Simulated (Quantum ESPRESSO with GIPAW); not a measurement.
# NMR shieldings of BPO₄ by LDA, Wu-Cohen and PBEsol

BPO₄, tetragonal, space group I4̄ (No. 82). The magnetic shielding tensors come from the GIPAW calculations (LDA, Wu-Cohen and PBEsol, Quantum ESPRESSO), after the atoms had been relaxed in the given cell. Atoms, cutoff and mesh are the same in all of them. The shieldings leave out the macroscopic shape term, which is the same for all sites.

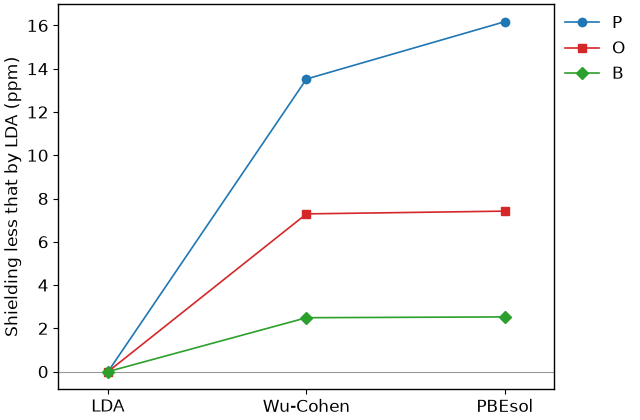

```
site                              neighbours  LDA (ppm)  Wu-Cohen (ppm)  PBEsol (ppm)
   P  four O at 1.54 Å, all of them bridging      287.3           300.9         303.5
   O           the bridge B–O–P (angle 130°)      152.2           159.5         159.6
   B                        four O at 1.46 Å       87.3            89.8          89.8
```

P answers most to the functional: its shielding spans 16.2 ppm, that of B only 2.5 ppm. Shieldings of different functionals shouldn't be mixed: a shift needs its reference from the same one.

Measured cost of this study's runs, whether or not they are used above (BPO4, 6 atoms, k-mesh 6×6×6, cutoff 55 Ry), all on 4 MPI ranks of Arm Neoverse V1, shared host:

| program | run | level | wall time |
| --- | --- | --- | --- |
| Quantum ESPRESSO's pw.x | SCF | PBEsol | 62 s |
| Quantum ESPRESSO's gipaw.x | NMR shieldings | PBEsol | 6.5 min |
| Quantum ESPRESSO's pw.x | SCF | LDA | 78 s |
| Quantum ESPRESSO's gipaw.x | NMR shieldings | LDA | 6.3 min |
| Quantum ESPRESSO's pw.x | SCF | Wu-Cohen | 59 s |
| Quantum ESPRESSO's gipaw.x | NMR shieldings | Wu-Cohen | 6.4 min |

Each time is that of one step. Some steps read the files of earlier runs, which need not all be listed here.

[This study's Quantum ESPRESSO runs used a patched development version (8.0dev).]
